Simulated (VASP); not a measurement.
# Si: a series in a change of volume, part 2 of 2

Wanted: the response of Si to a change of volume, as a table, with a fit that predicts a row left out.

VASP 6.6.1, plane waves and PAW; the level of theory is named at each step.

So far: Starting point; Relax the crystal, LDA; Relax at fixed volume, LDA; Band edges, HSE06 with spin-orbit coupling.

### 5. All members

Hybrid runs start from orbitals of a short LDA run, not shown.

Runs beyond LDA use the data sets made with LDA; this shifts their levels slightly, and their total energies have another zero.

The other members went through these steps as far as the tables show, with the same cutoff and, step by step, the same mesh; 20 runs are not shown. The session took 3.2 core hours (wall time by ranks) on a shared machine.

```
volume over the relaxed volume  volume (Å³/atom)  pressure (GPa)  energy above the unstrained row (meV/atom)  gap on the mesh, LDA (eV)
                         0.940            18.531           6.821                                      23.988                      0.344
                         0.960            18.925           4.308                                      10.311                      0.382
                         0.980            19.319           2.043                                       2.507                      0.419
                             1            19.714           0.003                                       0.000                      0.453
                         1.020            20.108          -1.834                                       2.257                      0.486
                         1.040            20.502          -3.486                                       8.806                      0.517
                         1.060            20.896          -4.971                                      19.211                      0.546
```

A cubic of the pressure in ln(V/V₀) through all rows has the slope −B at V₀: B = 97 GPa, and its curvature gives B′ = 4.3.

Band edges at HSE06 with spin-orbit coupling, counted from the valence-band top at Γ, spin-orbit pairs averaged, with one row partly withheld:

```
volume over the relaxed volume  gap (eV)  conduction band at Γ (eV)  Δ or X valley along z (eV)  L valley along [111] (eV)  second valence level below the top (eV)  third valence level below the top (eV)
                         0.940     1.006                      3.349                       1.006                      2.555                                    0.000                                   0.054
                         0.960     1.050                      3.341                       1.050                      2.473                                    0.000                                   0.053
                         0.980     1.090                      3.331                       1.090                      2.392                                    0.000                                   0.053
                             1     1.129                      3.321                       1.129                      2.313                                    0.000                                   0.052
                         1.020         ?                      3.311                           ?                      2.235                                    0.000                                   0.052
                         1.040     1.198                      3.300                       1.198                      2.159                                    0.000                                   0.051
                         1.060     1.230                      3.289                       1.229                      2.084                                    0.000                                   0.051
```

Conduction masses, in electron masses (the axis is [001]):

```
volume over the relaxed volume  Δz mass, longitudinal  Δz mass, transverse, at 0.85 of Γ–X  L [111] mass, longitudinal  L [111] mass, transverse along [1-10]
                         0.940                  0.895                                0.183                       1.875                                  0.138
                         0.960                  0.893                                0.184                       1.824                                  0.137
                         0.980                  0.889                                0.186                       1.802                                  0.134
                             1                  0.888                                0.186                       1.764                                  0.133
                         1.020                  0.885                                0.189                       1.735                                  0.131
                         1.040                  0.885                                0.190                       1.706                                  0.129
                         1.060                  0.884                                0.192                       1.641                                  0.127
```

### 6. Working out the slope

The quantity to fit is the Δ or X valley above the valence top at HSE06 with spin-orbit coupling: 1.006, 1.050, 1.090, 1.129, 1.198, 1.229 eV in the rows shown.

A least-squares parabola through the 6 rows shown, with u the logarithm of the volume ratio: E = − 2.047 u² + 1.847 u + 1.129 (eV), r.m.s. residual 3.3e-5 eV.

At u = 0.01980 this predicts 1.1643 eV.

### 7. The withheld row

The calculation gives 1.1642 eV, so the prediction is 0.0001 eV too high.

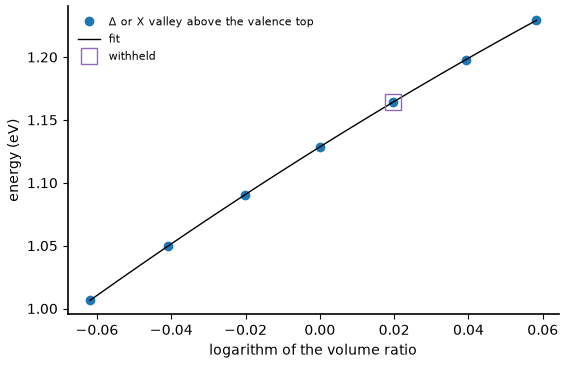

The rows, the fit and the withheld row.

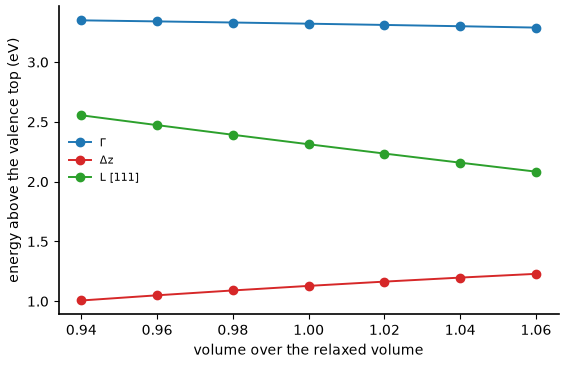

Conduction valleys at HSE06 with spin-orbit coupling.

### 8. What came out

* bulk modulus: 97 GPa
* gap of the unstrained cell, HSE06 with spin-orbit coupling: 1.13 eV
* dE/d ln V of the Δ or X valley above the valence top, HSE06 with spin-orbit coupling: 1.85 eV
* error of the predicted row: 0.1 meV

At HSE06 with spin-orbit coupling the lowest conduction valley is Δ or X throughout, and the gap runs between 1.01 and 1.23 eV. Hole masses are left out throughout, since the top bands are degenerate or cross in many series; of conduction masses, those of the Γ, L and (for Si and Ge under (001) strain) Δ valleys are kept where they change by under an eighth between rows. A measured gap of unstrained Si is 1.1 eV (arxiv:1111.5263, band gap, quoted experimental value, temperature not given); the static gaps here belong to the lattice relaxed at LDA. HSE06 ran on a coarser mesh than the semilocal levels. Δ or X levels are the lowest on their line, refined by a parabola unless they lie at X; the gap is read from all points sampled and can differ from the lowest valley by some meV, or by tens of meV where strain moves the valence top off Γ. Temperature, zero-point motion and excitons are left out.

Measured cost of this study's runs, whether or not they are used above (VASP, Si, 2 atoms, cutoff 450 eV), on shared hosts:

| run | level | k-mesh | hardware | runs | wall time |
| --- | --- | --- | --- | --- | --- |
| cell relaxation | LDA | 10×10×10 | 24 MPI ranks of Intel Xeon Platinum 8559C (Emerald Rapids) | 2 | 2.8 to 4.6 s each |
| relaxation of atoms | LDA | 10×10×10 | 6 MPI ranks of Intel Xeon Platinum 8559C (Emerald Rapids) | 7 | 3.8 to 4.2 s each |
| SCF | LDA, spin-orbit | 5×5×5 | 6 MPI ranks of Intel Xeon Platinum 8559C (Emerald Rapids) | 7 | 4.8 to 6.2 s each |
| SCF and bands | HSE06, spin-orbit | 5×5×5 | 6 MPI ranks of Intel Xeon Platinum 8559C (Emerald Rapids) | 7 | 3.3 to 5 min each |

[Lines on the potential files, build, host, timing and source positions are cut from VASP's logs without a mark.]

[Logs are printed without paths, hosts, clocks, repeated set-up lines and the standing remarks that a program may print on its own settings, such as how far it seeks lower states.]

[Hosts, paths, dates, database ids (printed as entryN), source tags and the programs' standing remarks are cut or masked in the printed files.]

[In band tables of VASP the shares of atoms and orbitals are scaled to a sum of 1 inside the atoms' spheres.]
